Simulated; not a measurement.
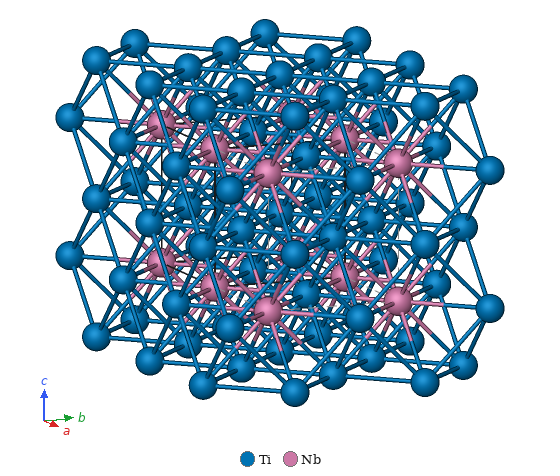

System Ti3Nb (space group Pm-3m, No. 221); source of the atomic positions: the input geometry of an electronic-structure calculation (not necessarily at equilibrium).

Bonds are taken as Nb–Ti below 3.2 Å and Ti–Ti below 3.2 Å. The graph is simplified in the usual way: terminal and isolated atoms are pruned, two-connected atoms become edges.

> What kind of net remains, and which atoms are its nodes?

A uninodal 12-connected, three-periodic net: Ti and Nb are 12-connected nodes.

> Which named net is it?

It is the fcu net, known from cubic close packing.

> Is the net interpenetrated?

It is a single net, without interpenetration.

> How many nodes does the smallest cycle have?

Three.

The LDA single point behind this (4 atoms in its input) took 11 s of wall time on one thread (processor not recorded). The program was a development build.
